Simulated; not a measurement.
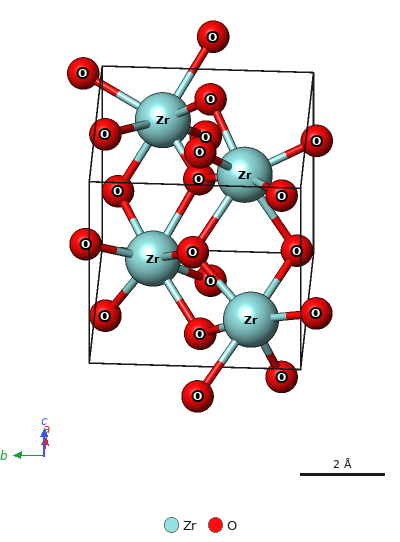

The structure as given in the input (ball-and-stick view of the cell of the calculation, seen at an oblique angle; bonded neighbours outside the cell are drawn too). An atom can appear more than once, as a periodic image.

# Geometry relaxation, with input and output: ZrO2 (part 1 of 2)

ZrO2 (P1, 12 atoms in the cell), computed with DFT PBE, scalar-relativistic, plane waves, PAW, no spin polarisation.

The structure derives from an entry of the Crystallography Open Database. It belongs to a series of runs on one base structure; here: all atoms moved at random, sigma 0.15 A a component; relaxed back.

## Input file
```yaml
crystal:
  lattice:
    - [5.3238072212, 0.0, 0.0]
    - [0.0, 5.0978980562, 0.0]
    - [0.0, 0.0, 5.1278543181]
  atoms:
    - { symbol: Zr, position: [0.9636800299, 0.7108618874, 0.735124885] }
    - { symbol: Zr, position: [0.0331635074, 0.2364334483, 0.2456977536] }
    - { symbol: Zr, position: [0.4737104497, 0.2932814103, 0.7617524837] }
    - { symbol: Zr, position: [0.5487104768, 0.7315458237, 0.2357690713] }
    - { symbol: O, position: [0.604743783, 0.9605224359, 0.8770607262] }
    - { symbol: O, position: [0.3783025011, 0.0404419308, 0.4129017578] }
    - { symbol: O, position: [0.1217674086, 0.0970418137, 0.8782865207] }
    - { symbol: O, position: [0.8716079121, 0.9172290752, 0.3946604282] }
    - { symbol: O, position: [0.766824601, 0.4730396115, 0.9840223238] }
    - { symbol: O, position: [0.2226579574, 0.5234988818, 0.4863635153] }
    - { symbol: O, position: [0.2857072265, 0.4922769061, 0.9976521321] }
    - { symbol: O, position: [0.7291241465, 0.5238267753, 0.5667084025] }
basis:
  ecutwfc: 420
kpoints:
  mp_grid: { grid: [4, 4, 4] }
hamiltonian:
  xc: pbe
scf:
  occupations: { method: gaussian, width: 0.05 }
output:
  forces: true
  stress: true
  eigenvalues: true
relax:
  adjacent_minimum: "off"
  f_tol: 0.01
  max_steps: 80
  cell: { stress_tol: 0.1 }
```

Run on 2 threads of Intel Xeon @ 2.50GHz (Skylake/Cascade Lake), 32 GiB of memory available, shared host.

Launched with:
```bash
dft run input.yaml --threads 2 --pin off --max-ram 5120MiB --backend cpu --events-out ev --progress --plain --runs-dir out
```

## The program's output
```
Engine: dft, x86_64-unknown-linux-gnu
Pseudopotentials: kind: paw
Pseudopotential: Zr, paw, valence charge 12, recommended cutoff 420 eV (normal), Zr.paw
Pseudopotential: O, paw, valence charge 6, recommended cutoff 420 eV (normal), O.paw
Functional definition: PBE
  parameter kappa = 0.804
  parameter beta = 0.06672455060314922
  exchange = pbe_x(kappa = kappa, mu = beta*pi^2/3)
  correlation = pbe_c(beta = beta)
Crystal: 12 atoms, lattice volume = 139.171 Å³
Basis set: ecut = 420 eV, 2709 PW (Γ), exchange–correlation on 72×72×72 points (8 copies of the dense FFT grid, shifted against one another)
Bands: 60, of which v1, the nominal top of the filled ones, is band 48 counted from 1 (47 counted from 0)
Symmetry: 1 space group operations
Space group: P1 (ITA 1), of the structure as read, at distance tolerance 5.2e-5 Å
k-points: 36 of 64 (time reversal used)
Non-local potential: Zr, projectors of the file, l = 0: 3, l = 1: 2, l = 2: 2, l = 3: 2
Non-local potential: O, projectors of the file, l = 0: 2, l = 1: 2, l = 2: 1
PAW form: soft (Blöchl's): semilocal exchange-correlation on the pseudo side does not see the compensation charge
PAW one-centre angular grid: Zr, 590 points (default); XC on 64 Gauss nodes
PAW one-centre angular grid: O, 110 points (default); XC on 64 Gauss nodes
Initial density: superposition of atomic densities (neutral atoms: chi_scale 0, normalization atom), corrected by the library's trained network
Initial wavefunctions: pseudopotential atomic-orbital guess
Functional: x = pbe(κ = 0.804, μ = 0.2195149727645171), c = pbe(β = 0.06672455060314922)
SCF iter   1: F=—  HF=-21292.381820 eV  |F-HF|=—  |Δ(HF+E_count)|=         —  Δρ=4.42e-3  dr2=1.59e-2  ethr=1.77e-3  ⟨swp⟩=5.1  Hψ=8283  notcnv=0  defer=2
preconditioner: auto → Resta (q_TF=auto, 2.565 Å⁻¹)  ε∞=4.2  [insulator: Δε(μ)=3.441 eV  Ē_g=16.616 eV  σ=0.050 eV  W_gap=1.00  n_scr=32 (ndim 8)  ℏωp=29.5 eV  f_vac=0.009  D(μ)=0.00/eV (n_scr^D=0)  ε∞_Penn≈4.2]
SCF iter   2: F=—  HF=-21292.380487 eV  |F-HF|=—  |Δ(HF+E_count)|=   1.33e-3  Δρ=2.33e-3  dr2=3.09e-3  ethr=1.66e-5  ⟨swp⟩=2.0  Hψ=4205  notcnv=0  defer=24
SCF iter   3: F=—  HF=-21292.381304 eV  |F-HF|=—  |Δ(HF+E_count)|=   8.17e-4  Δρ=9.82e-4  dr2=9.80e-4  ethr=3.22e-6  ⟨swp⟩=2.0  Hψ=2950  notcnv=0  defer=24
SCF iter   4: F=—  HF=-21292.381413 eV  |F-HF|=—  |Δ(HF+E_count)|=   1.08e-4  Δρ=2.17e-4  dr2=5.06e-5  ethr=1.02e-6  ⟨swp⟩=2.0  Hψ=2887  notcnv=0  defer=24
SCF iter   5: F=—  HF=-21292.381528 eV  |F-HF|=—  |Δ(HF+E_count)|=   1.16e-4  Δρ=1.02e-4  dr2=1.26e-5  ethr=5.28e-8  ⟨swp⟩=2.0  Hψ=2963  notcnv=0  defer=24
SCF iter   6: F=—  HF=-21292.381528 eV  |F-HF|=—  |Δ(HF+E_count)|=   3.35e-7  Δρ=3.96e-5  dr2=1.74e-6  ethr=1.31e-8  ⟨swp⟩=2.0  Hψ=3071  notcnv=0  defer=24
SCF iter   7: F=—  HF=-21292.381528 eV  |F-HF|=—  |Δ(HF+E_count)|=   5.41e-7  Δρ=1.05e-5  dr2=1.38e-7  ethr=1.81e-9  ⟨swp⟩=2.0  Hψ=2857  notcnv=0  defer=24
SCF iter   8: F=-21292.381529 eV  HF=-21292.381529 eV  |F-HF|=2.31e-8  |Δ(HF+E_count)|=   9.42e-8  Δρ=6.19e-6  dr2=4.64e-8  ethr=1.04e-10  ⟨swp⟩=10.1  Hψ=8075  notcnv=0
SCF 1 converged in 8 iterations: F = -21292.381529 eV  dr2 = 4.64e-8
  greatest PAW one-centre occupation: 0.995 electrons in one spin orbital (limit 2), on the Zr atom at site 2 (counted from 0), in its partial waves of l = 0
relax step   1: F+E_penalty+E_count = -21292.38152854 eV  Δ(F+E_penalty+E_count) = +0.000e0 eV  max|allowed force component| = 6.706e0 eV/Å  Δτ_max = 0.0000 Å  P = +13.202 GPa  Ω = 139.171 Å³  (8 SCF iters, dr2 threshold 1.00e-7 eV, accepted)
Crystal: 12 atoms, lattice volume = 141.821 Å³
Basis set: ecut = 420 eV, 2775 PW (Γ), exchange–correlation on 72×72×72 points (8 copies of the dense FFT grid, shifted against one another)
Initial density: handed on by an earlier stage of this run
Initial wavefunctions: those handed on with the density
iter 1 solved again at ethr=4.24e-4 eV; its pass at ethr=3.10e-3 eV (dr2=4.07e-1 eV) is discarded
SCF iter   1: F=—  HF=-21295.145514 eV  |F-HF|=—  |Δ(HF+E_count)|=         —  Δρ=1.95e-2  dr2=4.09e-1  ethr=4.24e-4  ⟨swp⟩=1.3  Hψ=11430  notcnv=0
preconditioner: auto → Resta (q_TF=auto, 2.557 Å⁻¹)  ε∞=4.1  [insulator: Δε(μ)=3.864 eV  Ē_g=16.548 eV  σ=0.050 eV  W_gap=1.00  n_scr=32 (ndim 8)  ℏωp=29.3 eV  f_vac=0.012  D(μ)=0.00/eV (n_scr^D=0)  ε∞_Penn≈4.1]
SCF iter   2: F=—  HF=-21295.073728 eV  |F-HF|=—  |Δ(HF+E_count)|=   7.18e-2  Δρ=9.35e-3  dr2=7.59e-2  ethr=4.24e-4  ⟨swp⟩=2.7  Hψ=3417  notcnv=0
SCF iter   3: F=—  HF=-21295.067952 eV  |F-HF|=—  |Δ(HF+E_count)|=   5.78e-3  Δρ=4.57e-3  dr2=2.02e-2  ethr=7.90e-5  ⟨swp⟩=2.0  Hψ=3502  notcnv=0
SCF iter   4: F=—  HF=-21295.066037 eV  |F-HF|=—  |Δ(HF+E_count)|=   1.92e-3  Δρ=1.05e-3  dr2=1.46e-3  ethr=2.10e-5  ⟨swp⟩=2.0  Hψ=3142  notcnv=0  defer=1
SCF iter   5: F=—  HF=-21295.066331 eV  |F-HF|=—  |Δ(HF+E_count)|=   2.94e-4  Δρ=2.67e-4  dr2=1.06e-4  ethr=1.52e-6  ⟨swp⟩=2.0  Hψ=3060  notcnv=0  defer=1
SCF iter   6: F=—  HF=-21295.066365 eV  |F-HF|=—  |Δ(HF+E_count)|=   3.41e-5  Δρ=2.37e-4  dr2=6.55e-5  ethr=1.11e-7  ⟨swp⟩=2.0  Hψ=3259  notcnv=0  defer=1
SCF iter   7: F=—  HF=-21295.066359 eV  |F-HF|=—  |Δ(HF+E_count)|=   6.53e-6  Δρ=3.47e-5  dr2=1.34e-6  ethr=6.82e-8  ⟨swp⟩=2.0  Hψ=3178  notcnv=0  defer=1
SCF iter   8: F=-21295.066360 eV  HF=-21295.066360 eV  |F-HF|=6.57e-8  |Δ(HF+E_count)|=   1.41e-6  Δρ=1.29e-5  dr2=2.06e-7  ethr=1.25e-9  ⟨swp⟩=6.9  Hψ=8439  notcnv=0
SCF 2 converged in 8 iterations: F = -21295.066360 eV  dr2 = 2.06e-7
  greatest PAW one-centre occupation: 0.995 electrons in one spin orbital (limit 2), on the Zr atom at site 1 (counted from 0), in its partial waves of l = 0
relax step   2: F+E_penalty+E_count = -21295.06636009 eV  Δ(F+E_penalty+E_count) = -2.685e0 eV  max|allowed force component| = 1.850e0 eV/Å  Δτ_max = 0.1981 Å  P = +2.391 GPa  Ω = 141.821 Å³  energy of the carried Pulay correction = -1.134e-2 eV  (8 SCF iters, dr2 threshold 1.20e-6 eV, accepted)
Crystal: 12 atoms, lattice volume = 139.622 Å³
Basis set: ecut = 420 eV, 2717 PW (Γ), exchange–correlation on 72×72×72 points (8 copies of the dense FFT grid, shifted against one another)
iter 1 solved again at ethr=4.40e-4 eV; its pass at ethr=3.10e-3 eV (dr2=4.23e-1 eV) is discarded
SCF iter   1: F=—  HF=-21295.915031 eV  |F-HF|=—  |Δ(HF+E_count)|=         —  Δρ=1.84e-2  dr2=4.24e-1  ethr=4.40e-4  ⟨swp⟩=1.1  Hψ=11246  notcnv=0
preconditioner: auto → Resta (q_TF=auto, 2.563 Å⁻¹)  ε∞=4.2  [insulator: Δε(μ)=3.925 eV  Ē_g=16.554 eV  σ=0.050 eV  W_gap=1.00  n_scr=32 (ndim 8)  ℏωp=29.5 eV  f_vac=0.005  D(μ)=0.00/eV (n_scr^D=0)  ε∞_Penn≈4.2]
SCF iter   2: F=—  HF=-21295.829362 eV  |F-HF|=—  |Δ(HF+E_count)|=   8.57e-2  Δρ=9.89e-3  dr2=1.12e-1  ethr=4.40e-4  ⟨swp⟩=3.0  Hψ=3526  notcnv=0
SCF iter   3: F=—  HF=-21295.810271 eV  |F-HF|=—  |Δ(HF+E_count)|=   1.91e-2  Δρ=4.57e-3  dr2=2.43e-2  ethr=1.17e-4  ⟨swp⟩=2.1  Hψ=3594  notcnv=0
SCF iter   4: F=—  HF=-21295.805389 eV  |F-HF|=—  |Δ(HF+E_count)|=   4.88e-3  Δρ=9.52e-4  dr2=1.00e-3  ethr=2.53e-5  ⟨swp⟩=2.0  Hψ=3333  notcnv=0
SCF iter   5: F=—  HF=-21295.805466 eV  |F-HF|=—  |Δ(HF+E_count)|=   7.72e-5  Δρ=2.62e-4  dr2=7.87e-5  ethr=1.04e-6  ⟨swp⟩=2.2  Hψ=3113  notcnv=0
SCF iter   6: F=—  HF=-21295.805498 eV  |F-HF|=—  |Δ(HF+E_count)|=   3.18e-5  Δρ=1.87e-4  dr2=4.22e-5  ethr=8.20e-8  ⟨swp⟩=2.0  Hψ=3303  notcnv=0
SCF iter   7: F=-21295.805495 eV  HF=-21295.805494 eV  |F-HF|=1.05e-6  |Δ(HF+E_count)|=   3.69e-6  Δρ=3.22e-5  dr2=1.10e-6  ethr=1.25e-9  ⟨swp⟩=5.2  Hψ=10187  notcnv=0
SCF 3 converged in 7 iterations: F = -21295.805495 eV  dr2 = 1.10e-6
relax step   3: F+E_penalty+E_count = -21295.80549497 eV  Δ(F+E_penalty+E_count) = -7.391e-1 eV  max|allowed force component| = 2.365e-1 eV/Å  Δτ_max = 0.2000 Å  P = +0.325 GPa  Ω = 139.622 Å³  energy of the carried Pulay correction = -1.942e-3 eV  (7 SCF iters, dr2 threshold 1.20e-6 eV, accepted)
Crystal: 12 atoms, lattice volume = 139.361 Å³
Basis set: ecut = 420 eV, 2721 PW (Γ), exchange–correlation on 72×72×72 points (8 copies of the dense FFT grid, shifted against one another)
iter 1 solved again at ethr=3.56e-5 eV; its pass at ethr=3.10e-3 eV (dr2=3.42e-2 eV) is discarded
SCF iter   1: F=—  HF=-21295.851078 eV  |F-HF|=—  |Δ(HF+E_count)|=         —  Δρ=6.03e-3  dr2=3.43e-2  ethr=3.56e-5  ⟨swp⟩=1.1  Hψ=10225  notcnv=0
preconditioner: auto → Resta (q_TF=auto, 2.564 Å⁻¹)  ε∞=4.2  [insulator: Δε(μ)=3.865 eV  Ē_g=16.546 eV  σ=0.050 eV  W_gap=1.00  n_scr=32 (ndim 8)  ℏωp=29.5 eV  f_vac=0.006  D(μ)=0.00/eV (n_scr^D=0)  ε∞_Penn≈4.2]
SCF iter   2: F=—  HF=-21295.845747 eV  |F-HF|=—  |Δ(HF+E_count)|=   5.33e-3  Δρ=3.25e-3  dr2=9.41e-3  ethr=3.56e-5  ⟨swp⟩=2.0  Hψ=3213  notcnv=0
SCF iter   3: F=—  HF=-21295.845129 eV  |F-HF|=—  |Δ(HF+E_count)|=   6.18e-4  Δρ=1.53e-3  dr2=2.65e-3  ethr=9.80e-6  ⟨swp⟩=2.0  Hψ=3177  notcnv=0
SCF iter   4: F=—  HF=-21295.844642 eV  |F-HF|=—  |Δ(HF+E_count)|=   4.87e-4  Δρ=2.85e-4  dr2=8.29e-5  ethr=2.76e-6  ⟨swp⟩=2.0  Hψ=3228  notcnv=0
SCF iter   5: F=—  HF=-21295.844483 eV  |F-HF|=—  |Δ(HF+E_count)|=   1.59e-4  Δρ=6.66e-5  dr2=4.67e-6  ethr=8.64e-8  ⟨swp⟩=2.0  Hψ=3027  notcnv=0
SCF iter   6: F=—  HF=-21295.844486 eV  |F-HF|=—  |Δ(HF+E_count)|=   3.39e-6  Δρ=4.73e-5  dr2=2.65e-6  ethr=1.25e-9  ⟨swp⟩=7.2  Hψ=9133  notcnv=0
SCF iter   7: F=-21295.844486 eV  HF=-21295.844486 eV  |F-HF|=4.96e-8  |Δ(HF+E_count)|=   3.26e-7  Δρ=9.80e-6  dr2=1.14e-7  ethr=1.25e-9  ⟨swp⟩=2.0  Hψ=7329  notcnv=0
SCF 4 converged in 7 iterations: F = -21295.844486 eV  dr2 = 1.14e-7
  greatest PAW one-centre occupation: 0.995 electrons in one spin orbital (limit 2), on the Zr atom at site 3 (counted from 0), in its partial waves of l = 0
relax step   4: F+E_penalty+E_count = -21295.84448576 eV  Δ(F+E_penalty+E_count) = -3.899e-2 eV  max|allowed force component| = 3.411e-2 eV/Å  Δτ_max = 0.0706 Å  P = -0.035 GPa  Ω = 139.361 Å³  energy of the carried Pulay correction = -8.188e-4 eV  (7 SCF iters, dr2 threshold 1.20e-6 eV, accepted)
Crystal: 12 atoms, lattice volume = 139.205 Å³
iter 1 solved again at ethr=2.05e-6 eV; its pass at ethr=3.10e-3 eV (dr2=1.97e-3 eV) is discarded
SCF iter   1: F=—  HF=-21295.846598 eV  |F-HF|=—  |Δ(HF+E_count)|=         —  Δρ=1.72e-3  dr2=2.04e-3  ethr=2.05e-6  ⟨swp⟩=2.1  Hψ=9220  notcnv=0
preconditioner: auto → Resta (q_TF=auto, 2.564 Å⁻¹)  ε∞=4.2  [insulator: Δε(μ)=3.855 eV  Ē_g=16.551 eV  σ=0.050 eV  W_gap=1.00  n_scr=32 (ndim 8)  ℏωp=29.5 eV  f_vac=0.005  D(μ)=0.00/eV (n_scr^D=0)  ε∞_Penn≈4.2]
SCF iter   2: F=—  HF=-21295.846485 eV  |F-HF|=—  |Δ(HF+E_count)|=   1.13e-4  Δρ=9.49e-4  dr2=6.42e-4  ethr=2.05e-6  ⟨swp⟩=1.0  Hψ=2160  notcnv=0
SCF iter   3: F=—  HF=-21295.846536 eV  |F-HF|=—  |Δ(HF+E_count)|=   5.06e-5  Δρ=3.99e-4  dr2=1.95e-4  ethr=6.68e-7  ⟨swp⟩=2.0  Hψ=3092  notcnv=0
SCF iter   4: F=—  HF=-21295.846339 eV  |F-HF|=—  |Δ(HF+E_count)|=   1.97e-4  Δρ=7.02e-5  dr2=4.88e-6  ethr=2.03e-7  ⟨swp⟩=2.0  Hψ=3126  notcnv=0
SCF iter   5: F=—  HF=-21295.846341 eV  |F-HF|=—  |Δ(HF+E_count)|=   2.40e-6  Δρ=1.99e-5  dr2=3.32e-7  ethr=5.08e-9  ⟨swp⟩=2.0  Hψ=3083  notcnv=0
SCF iter   6: F=-21295.846342 eV  HF=-21295.846342 eV  |F-HF|=5.10e-8  |Δ(HF+E_count)|=   2.53e-7  Δρ=8.53e-6  dr2=8.56e-8  ethr=2.67e-10  ⟨swp⟩=5.5  Hψ=7534  notcnv=0
SCF 5 converged in 6 iterations: F = -21295.846342 eV  dr2 = 8.56e-8
relax step   5: F+E_penalty+E_count = -21295.84634166 eV  Δ(F+E_penalty+E_count) = -1.856e-3 eV  max|allowed force component| = 6.473e-3 eV/Å  Δτ_max = 0.0179 Å  P = -0.003 GPa  Ω = 139.205 Å³  energy of the carried Pulay correction = -1.475e-4 eV  (6 SCF iters, dr2 threshold 2.56e-7 eV, accepted)
Initial wavefunctions: pseudopotential atomic-orbital guess (no wavefunctions were taken with the density)
iter 1 solved again at ethr=7.33e-9 eV; its pass at ethr=3.10e-3 eV (dr2=7.04e-6 eV) is discarded
SCF iter   1: F=—  HF=-21295.846647 eV  |F-HF|=—  |Δ(HF+E_count)|=         —  Δρ=4.44e-5  dr2=1.35e-7  ethr=7.33e-9  ⟨swp⟩=3.9  Hψ=14826  notcnv=0
preconditioner: auto → Resta (q_TF=auto, 2.564 Å⁻¹)  ε∞=4.2  [insulator: Δε(μ)=3.857 eV  Ē_g=16.550 eV  σ=0.050 eV  W_gap=1.00  n_scr=32 (ndim 8)  ℏωp=29.5 eV  f_vac=0.005  D(μ)=0.00/eV (n_scr^D=0)  ε∞_Penn≈4.2]
SCF iter   2: F=—  HF=-21295.846505 eV  |F-HF|=—  |Δ(HF+E_count)|=   1.42e-4  Δρ=2.23e-5  dr2=2.76e-8  ethr=1.41e-10  ⟨swp⟩=2.0  Hψ=3752  notcnv=0
SCF iter   3: F=—  HF=-21295.846510 eV  |F-HF|=—  |Δ(HF+E_count)|=   5.47e-6  Δρ=9.81e-6  dr2=6.51e-9  ethr=2.88e-11  ⟨swp⟩=2.0  Hψ=2965  notcnv=0
SCF iter   4: F=—  HF=-21295.846512 eV  |F-HF|=—  |Δ(HF+E_count)|=   1.29e-6  Δρ=7.52e-7  dr2=7.35e-10  ethr=6.78e-12  ⟨swp⟩=2.0  Hψ=3053  notcnv=0
SCF iter   5: F=-21295.846512 eV  HF=-21295.846512 eV  |F-HF|=3.14e-9  |Δ(HF+E_count)|=   2.67e-9  Δρ=5.92e-7  dr2=2.00e-10  ethr=1.00e-12  ⟨swp⟩=5.4  Hψ=7287  notcnv=0
SCF 6 converged in 5 iterations: F = -21295.846512 eV  dr2 = 2.00e-10
relax step   6: F+E_penalty+E_count = -21295.84651153 eV  Δ(F+E_penalty+E_count) = -1.699e-4 eV  max|allowed force component| = 6.377e-3 eV/Å  Δτ_max = 0.0000 Å  P = -0.018 GPa  Ω = 139.205 Å³  stress off target by 1.08e-1 GPa  SCF on the basis re-selected at this cell (its energy is not comparable with the rows above)  (5 SCF iters)
basis re-selected at this cell: Δ(F+E_penalty+E_count) = -1.699e-4 eV, ΔP = -0.015 GPa vs the last step (what re-selecting the basis moved, of the pressure what is left beyond the Pulay correction that the steps carried, after the strain that the cell walked since its last selection, with what the two solves' SCF thresholds leave and, on support functions, any second-order correction that the steps lacked; it is no measure of the basis error at this ecutwfc). This SCF's stress stands 1.08e-1 GPa from its target on what of the cell is left free (relax.cell.stress_tol is 1.00e-1 GPa) and its largest allowed force component is 6.38e-3 eV/Å (relax.f_tol is 1.00e-2 eV/Å): not within both, so this SCF does not close the relaxation
Crystal: 12 atoms, lattice volume = 139.187 Å³
iter 1 solved again at ethr=1.85e-8 eV; its pass at ethr=3.10e-3 eV (dr2=1.78e-5 eV) is discarded
SCF iter   1: F=—  HF=-21295.846796 eV  |F-HF|=—  |Δ(HF+E_count)|=         —  Δρ=1.51e-4  dr2=1.93e-5  ethr=1.85e-8  ⟨swp⟩=2.6  Hψ=9546  notcnv=0
preconditioner: auto → Resta (q_TF=auto, 2.565 Å⁻¹)  ε∞=4.2  [insulator: Δε(μ)=3.860 eV  Ē_g=16.551 eV  σ=0.050 eV  W_gap=1.00  n_scr=32 (ndim 8)  ℏωp=29.5 eV  f_vac=0.005  D(μ)=0.00/eV (n_scr^D=0)  ε∞_Penn≈4.2]
SCF iter   2: F=—  HF=-21295.846632 eV  |F-HF|=—  |Δ(HF+E_count)|=   1.64e-4  Δρ=7.76e-5  dr2=4.83e-6  ethr=1.85e-8  ⟨swp⟩=2.8  Hψ=3720  notcnv=0
SCF iter   3: F=—  HF=-21295.846632 eV  |F-HF|=—  |Δ(HF+E_count)|=   3.60e-7  Δρ=3.00e-5  dr2=1.02e-6  ethr=5.03e-9  ⟨swp⟩=2.0  Hψ=3032  notcnv=0
SCF iter   4: F=—  HF=-21295.846632 eV  |F-HF|=—  |Δ(HF+E_count)|=   1.72e-7  Δρ=6.72e-6  dr2=5.12e-8  ethr=1.06e-9  ⟨swp⟩=2.0  Hψ=3170  notcnv=0
SCF iter   5: F=-21295.846632 eV  HF=-21295.846632 eV  |F-HF|=2.55e-10  |Δ(HF+E_count)|=   1.96e-8  Δρ=2.07e-6  dr2=4.91e-9  ethr=3.04e-11  ⟨swp⟩=4.1  Hψ=6549  notcnv=0
SCF 7 converged in 5 iterations: F = -21295.846632 eV  dr2 = 4.91e-9
relax step   7: F+E_penalty+E_count = -21295.84663179 eV  Δ(F+E_penalty+E_count) = -1.203e-4 eV  max|allowed force component| = 5.707e-4 eV/Å  Δτ_max = 0.0011 Å  P = +0.001 GPa  Ω = 139.187 Å³  energy of the carried Pulay correction = +6.927e-5 eV  (5 SCF iters, dr2 threshold 2.92e-8 eV, accepted)
iter 1 solved again at ethr=7.12e-9 eV; its pass at ethr=3.10e-3 eV (dr2=6.84e-6 eV) is discarded
SCF iter   1: F=—  HF=-21295.846692 eV  |F-HF|=—  |Δ(HF+E_count)|=         —  Δρ=2.88e-5  dr2=3.38e-8  ethr=7.12e-9  ⟨swp⟩=4.0  Hψ=14880  notcnv=0
SCF iter   2: F=—  HF=-21295.846540 eV  |F-HF|=—  |Δ(HF+E_count)|=   1.52e-4  Δρ=1.45e-5  dr2=9.32e-9  ethr=3.53e-11  ⟨swp⟩=2.1  Hψ=3892  notcnv=0
SCF iter   3: F=—  HF=-21295.846543 eV  |F-HF|=—  |Δ(HF+E_count)|=   2.81e-6  Δρ=2.50e-6  dr2=4.18e-9  ethr=9.70e-12  ⟨swp⟩=2.0  Hψ=3312  notcnv=0
SCF iter   4: F=-21295.846543 eV  HF=-21295.846543 eV  |F-HF|=3.81e-9  |Δ(HF+E_count)|=   3.29e-8  Δρ=6.36e-7  dr2=1.29e-10  ethr=1.00e-12  ⟨swp⟩=4.4  Hψ=8385  notcnv=0
SCF 8 converged in 4 iterations: F = -21295.846543 eV  dr2 = 1.29e-10
  greatest PAW one-centre occupation: 0.995 electrons in one spin orbital (limit 2), on the Zr atom at site 0 (counted from 0), in its partial waves of l = 0
relax step   8: F+E_penalty+E_count = -21295.84654265 eV  Δ(F+E_penalty+E_count) = +8.914e-5 eV  max|allowed force component| = 5.622e-4 eV/Å  Δτ_max = 0.0000 Å  P = -0.000 GPa  Ω = 139.187 Å³  stress off target by 1.01e-3 GPa  SCF on the basis re-selected at this cell (its energy is not comparable with the rows above)  (4 SCF iters)
```

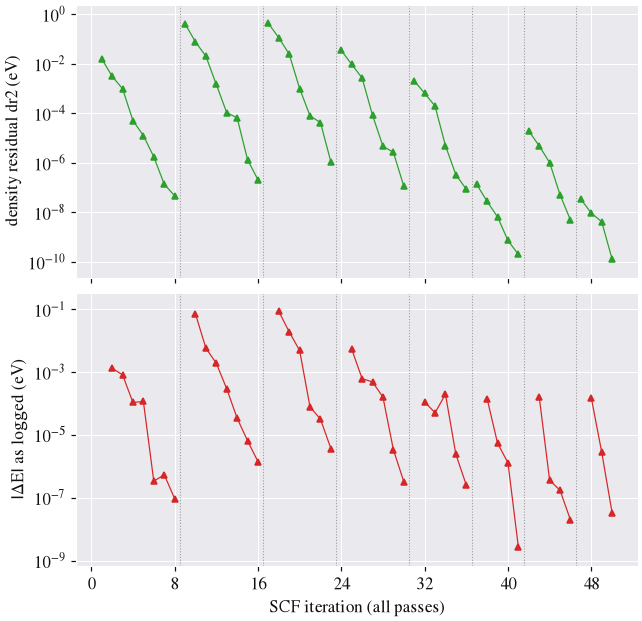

Convergence of the self-consistent field: density residual dr2 and size of the energy change against the SCF iteration. The dotted lines part the SCF passes of the relaxation: geometry steps, rejected trials and re-solves on a re-selected basis. The 8 passes take 4 to 8 iterations each, 50 in all.

Run time: the PBE cell relaxation behind this (12 atoms in its input) needed 1.9 min of wall time on 2 threads of Intel Xeon Platinum 8259CL (Skylake/Cascade Lake). The machine was shared with other jobs. The program was a development build.
